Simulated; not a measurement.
**SrVO3 (Pm-3m): which magnetic order lies lowest**

Aim: at the geometry relaxed with parallel moments, start SrVO3 (Pm-3m) in several magnetic orders and compare their energies.

Program: an electronic-structure code. Level of theory: DFT r²SCAN, scalar-relativistic, plane waves, PAW. These are calculated values, not measurements.

4 further runs of the same task are left out: 4 set aside as unsound or not needed.

## (1) The structure to begin with

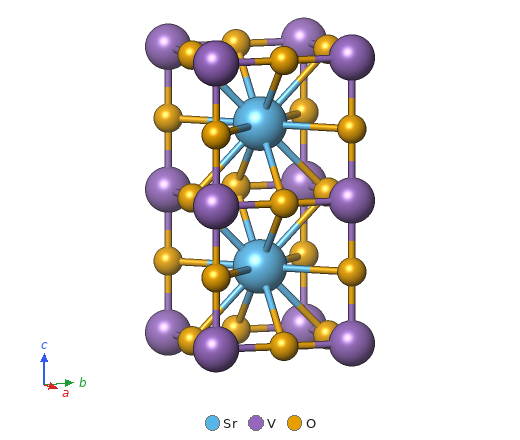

Start, viewed slightly off an axis; strontium blue, vanadium purple, oxygen amber. 1×1×2 cells are drawn. Atoms on the faces are drawn again on the opposite ones.

Coordinates:

```cif
data_structure
_symmetry_space_group_name_H-M 'P 1'
_symmetry_Int_Tables_number 1
_cell_length_a 3.8404
_cell_length_b 3.8404
_cell_length_c 3.8404
_cell_angle_alpha 90.000
_cell_angle_beta 90.000
_cell_angle_gamma 90.000
_cell_volume 56.64
loop_
_atom_site_label
_atom_site_type_symbol
_atom_site_fract_x
_atom_site_fract_y
_atom_site_fract_z
_atom_site_occupancy
Sr1 Sr 0.50000 0.50000 0.50000 1
V1 V 0.00000 0.00000 0.00000 1
O1 O 0.50000 0.00000 0.00000 1
O2 O 0.00000 0.50000 0.00000 1
O3 O 0.00000 0.00000 0.50000 1
```

An earlier run at r²SCAN left this cell at 11.328 Å³/atom and 0.00 GPa (8×8×8 mesh).

## (2) Ferromagnetic, larger cell

input.yaml

```yaml
crystal:
  lattice:
    - [0.0, 3.8403753249, 3.8403753249]
    - [3.8403753249, 0.0, 3.8403753249]
    - [3.8403753249, 3.8403753249, 0.0]
  atoms:
    - { symbol: Sr, position: [0.25, 0.25, 0.25] }
    - { symbol: V, position: [0.0, 0.0, 0.0], spin: 1.0 }
    - { symbol: O, position: [-0.25, 0.25, 0.25] }
    - { symbol: O, position: [0.25, -0.25, 0.25] }
    - { symbol: O, position: [0.25, 0.25, -0.25] }
    - { symbol: Sr, position: [0.75, 0.75, 0.75] }
    - { symbol: V, position: [0.5, 0.5, 0.5], spin: 1.0 }
    - { symbol: O, position: [0.25, 0.75, 0.75] }
    - { symbol: O, position: [0.75, 0.25, 0.75] }
    - { symbol: O, position: [0.75, 0.75, 0.25] }
basis:
  ecutwfc: 500
  ecutrho_ratio: 4
kpoints:
  mp_grid: { grid: [6, 6, 6] }
hamiltonian:
  xc: r2scan
scf:
  occupations: { method: gaussian, width: 0.05 }
  lower_state_search: "off"
output:
  forces: true
  stress: true
  eigenvalues: true
  populations: true
magnetization:
  spin_polarized: true
```

Run with:

```
dft run input.yaml --threads 4 --pin off --max-ram 10240MiB --backend cpu --events-out ev --progress --plain --runs-dir out
```

Log (excerpt; [...] marks lines left out):

```text
Warning: RAYON_NUM_THREADS=4 ignored (pool sized by the plan → 4); use --threads N
[...]
Pseudopotentials: kind: paw
Pseudopotential: Sr, paw, valence charge 10, recommended cutoff 500 eV (meta_gga), Sr.paw
Pseudopotential: V, paw, valence charge 13, recommended cutoff 500 eV (meta_gga), V.paw
Pseudopotential: O, paw, valence charge 6, recommended cutoff 500 eV (meta_gga), O.paw
Functional definition: r2SCAN
[...]
Crystal: 10 atoms, lattice volume = 113.279 Å³
Basis set: ecut = 500 eV, 2891 PW (Γ), exchange–correlation on 160×160×160 points (64 copies of the dense FFT grid, shifted against one another)
Bands: 52, of which v1, the nominal top of the filled ones, is band 41 counted from 1 (40 counted from 0)
Symmetry: 96 space group operations
Space group: Pm-3m (ITA 221), of the structure as read, at distance tolerance 4.8e-5 Å
Magnetic group: BNS 221.92 (UNI 1594), of the structure as read, at distance tolerance 4.8e-5 Å
k-points: 16 of 216
[...]
Starting moments: Σ|m| = 2 μB on 2 of 10 sites
[...]
SCF iter   1: F=-16369.384884 eV  HF=-16369.776681 eV  |F-HF|=3.92e-1  |Δ(HF+E_count)|=         —  Δρ=3.23e-2 (↑3.23e-2 ↓2.49e-2)  dr2=2.92e0  dr2_τ=1.44e-1  dr2_m=1.56e-1  M=1.470 μB ∫|m|=1.650 μB  β_m=0.30  ethr=3.10e-3  ⟨swp⟩=9.5  Hψ=7732  notcnv=0  defer=11
[...]
spin=Collinear: Resta preconditioning applied to the charge; magnetization (m = ρ↑ − ρ↓) channel mixes plain (no charge-response kernel on spin).
[...]
SCF converged after 21 iterations
Magnetization: 1.9947 μB (41.9974 up, 40.0026 down)
Absolute magnetization: 2.3353 μB (∫|ρ↑−ρ↓|, with the PAW one-centre terms)
Spin contamination: 0.0468 ħ² per cell (⟨S²⟩ above its minimum at these occupations)
[...]
Free energy (F): -16370.650434 eV
[...]
E sigma→0 (E₀):  -16370.648209 eV
Entropy (-TS):   -0.004452 eV (-0.445 meV/atom)
Fermi energy:    12.320888 eV
[...]
--- Forces (eV/Å), atoms counted from 1 ---
  atom   1  Sr     0.00000000     0.00000000    -0.00000000
  atom   2  V      0.00000000     0.00000000     0.00000000
  atom   3  O      0.00000000     0.00000000     0.00000000
  atom   4  O     -0.00000000     0.00000000     0.00000000
  atom   5  O     -0.00000000     0.00000000     0.00000000
  atom   6  Sr     0.00000000     0.00000000     0.00000000
  atom   7  V      0.00000000     0.00000000    -0.00000000
  atom   8  O      0.00000000     0.00000000     0.00000000
[...]
--- Stress (GPa, compression-positive) ---
        0.035012       0.000000      -0.000000
        0.000000       0.035012      -0.000000
        0.000000       0.000000       0.035012
  P = ⅓ Tr σ = 0.0350 GPa (0.350 kbar)
--- Band table (eV; the first three rows and the last of 32) ---
[...]
--- Löwdin populations: 10 sites ---
  site symbol       q [e]    m [muB]
     0     Sr      8.2420     0.0007
     1      V     11.7096     1.0932
     2      O      6.9133    -0.0360
     3      O      6.9133    -0.0360
     4      O      6.9133    -0.0360
     5     Sr      8.2420     0.0007
     6      V     11.7096     1.0932
     7      O      6.9133    -0.0360
     8      O      6.9133    -0.0360
     9      O      6.9133    -0.0360
  spilling = 0.007520 (of n_electrons = 82.000000)
```

Run time: 47 s. Hardware: 4 threads of Intel Xeon at 2.50GHz (Skylake/Cascade Lake), shared host; peak memory 0.88 GiB.

Result: volume 11.328 Å³/atom, pressure 0.04 GPa, a metal on this mesh, moments in the atoms' spheres V 0.82 μB.

## (3) Antiferromagnetic, propagation vector (1/2, 1/2, 1/2)

input.yaml, as its differences from that of step 2:

```diff
@@ -12,3 +12,3 @@
     - { symbol: Sr, position: [0.75, 0.75, 0.75] }
-    - { symbol: V, position: [0.5, 0.5, 0.5], spin: 1.0 }
+    - { symbol: V, position: [0.5, 0.5, 0.5], spin: -1.0 }
     - { symbol: O, position: [0.25, 0.75, 0.75] }
```

Run with:

```
dft run input.yaml --threads 4 --pin off --max-ram 10240MiB --backend cpu --events-out ev --progress --plain --runs-dir out
```

Log (excerpt; [...] marks lines left out):

```text
Warning: RAYON_NUM_THREADS=4 ignored (pool sized by the plan → 4); use --threads N
[...]
[... 5 set-up lines as earlier in the session ...]
[...]
Crystal: 10 atoms, lattice volume = 113.279 Å³
Basis set: ecut = 500 eV, 2891 PW (Γ), exchange–correlation on 160×160×160 points (64 copies of the dense FFT grid, shifted against one another)
Bands: 52, of which v1, the nominal top of the filled ones, is band 41 counted from 1 (40 counted from 0)
Symmetry: 48 space group operations
Space group: Fm-3m (ITA 225), of the structure as read, at distance tolerance 4.8e-5 Å
[...]
  atom   4  O      0.00000000    -0.00000000    -0.00000000
  atom   5  O      0.00000000     0.00000000    -0.00000000
  atom   6  Sr     0.00000000    -0.00000000     0.00000000
  atom   7  V      0.00000000    -0.00000000    -0.00000000
  atom   8  O      0.00000000    -0.00000000    -0.00000000
[...]
--- Stress (GPa, compression-positive) ---
       -1.756156       0.000000      -0.000000
        0.000000      -1.756156       0.000000
        0.000000      -0.000000      -1.756156
  P = ⅓ Tr σ = -1.7562 GPa (-17.562 kbar)
--- Band table (eV; the first three rows and the last of 32) ---
[...]
--- Löwdin populations: 10 sites ---
  site symbol       q [e]    m [muB]
     0     Sr      8.2400     0.0000
     1      V     11.7520     0.2919
     2      O      6.9014     0.0000
     3      O      6.9014     0.0000
     4      O      6.9014     0.0000
     5     Sr      8.2400     0.0000
     6      V     11.7520    -0.2919
     7      O      6.9014     0.0000
     8      O      6.9014     0.0000
     9      O      6.9014     0.0000
  spilling = 0.007409 (of n_electrons = 82.000000)
```

Wall time 39 s (4 threads of Intel Xeon at 2.50GHz (Skylake/Cascade Lake), shared host); peak memory 0.87 GiB.

Result: volume 11.328 Å³/atom, pressure -1.76 GPa, metallic, moments in the atoms' spheres V 0.23, -0.23 μB.

In this order, neighbours among magnetic atoms: 0 of 6 parallel, 12 of 12 parallel (shell by shell, nearest first).

## (4) Ferromagnetic, larger cell

input.yaml

```yaml
crystal:
  lattice:
    - [0.0, 3.8403753249, 3.8403753249]
    - [0.0, -3.8403753249, 3.8403753249]
    - [3.8403753249, 0.0, 0.0]
  atoms:
    - { symbol: Sr, position: [0.5, 0.0, 0.5] }
    - { symbol: V, position: [0.0, 0.0, 0.0], spin: 1.0 }
    - { symbol: O, position: [0.0, 0.0, 0.5] }
    - { symbol: O, position: [0.25, -0.25, 0.0] }
    - { symbol: O, position: [0.25, 0.25, 0.0] }
    - { symbol: Sr, position: [1.0, 0.5, 0.5] }
    - { symbol: V, position: [0.5, 0.5, 0.0], spin: 1.0 }
    - { symbol: O, position: [0.5, 0.5, 0.5] }
    - { symbol: O, position: [0.75, 0.25, 0.0] }
    - { symbol: O, position: [0.75, 0.75, 0.0] }
basis:
  ecutwfc: 500
  ecutrho_ratio: 4
kpoints:
  mp_grid: { grid: [4, 4, 6] }
hamiltonian:
  xc: r2scan
scf:
  occupations: { method: gaussian, width: 0.05 }
  lower_state_search: "off"
output:
  forces: true
  stress: true
  eigenvalues: true
  populations: true
magnetization:
  spin_polarized: true
```

Run with:

```
dft run input.yaml --threads 4 --pin off --max-ram 10240MiB --backend cpu --events-out ev --progress --plain --runs-dir out
```

Log (excerpt; [...] marks lines left out):

```text
Warning: RAYON_NUM_THREADS=4 ignored (pool sized by the plan → 4); use --threads N
[...]
[... 5 set-up lines as earlier in the session ...]
[...]
Crystal: 10 atoms, lattice volume = 113.279 Å³
Basis set: ecut = 500 eV, 2871 PW (Γ), exchange–correlation on 160×160×120 points (64 copies of the dense FFT grid, shifted against one another)
Bands: 52, of which v1, the nominal top of the filled ones, is band 41 counted from 1 (40 counted from 0)
Symmetry: 32 space group operations
[... 1 set-up line as earlier in the session ...]
[...]
  atom   4  O      0.00000000     0.00000000     0.00000000
  atom   5  O      0.00000000     0.00000000     0.00000000
  atom   6  Sr     0.00000000     0.00000000     0.00000000
  atom   7  V      0.00000000     0.00000000    -0.00000000
  atom   8  O      0.00000000    -0.00000000     0.00000000
[...]
--- Stress (GPa, compression-positive) ---
       -1.024052       0.000000      -0.000000
        0.000000       0.532300      -0.000000
        0.000000      -0.000000       0.532300
  P = ⅓ Tr σ = 0.0135 GPa (0.135 kbar)
--- Band table (eV; the first three rows and the last of 48) ---
[...]
--- Löwdin populations: 10 sites ---
  site symbol       q [e]    m [muB]
     0     Sr      8.2418     0.0005
     1      V     11.7099     1.0889
     2      O      6.9073    -0.0511
     3      O      6.9163    -0.0287
     4      O      6.9163    -0.0287
     5     Sr      8.2418     0.0005
     6      V     11.7099     1.0889
     7      O      6.9073    -0.0511
     8      O      6.9163    -0.0287
     9      O      6.9163    -0.0287
  spilling = 0.007526 (of n_electrons = 82.000000)
```

Wall time 73 s (4 threads of Intel Xeon at 2.50GHz (Skylake/Cascade Lake), shared host); peak memory 0.87 GiB.

Read off: volume 11.328 Å³/atom, pressure 0.01 GPa, no gap, moments in the atoms' spheres V 0.82 μB.

[end of part 1 of 2]
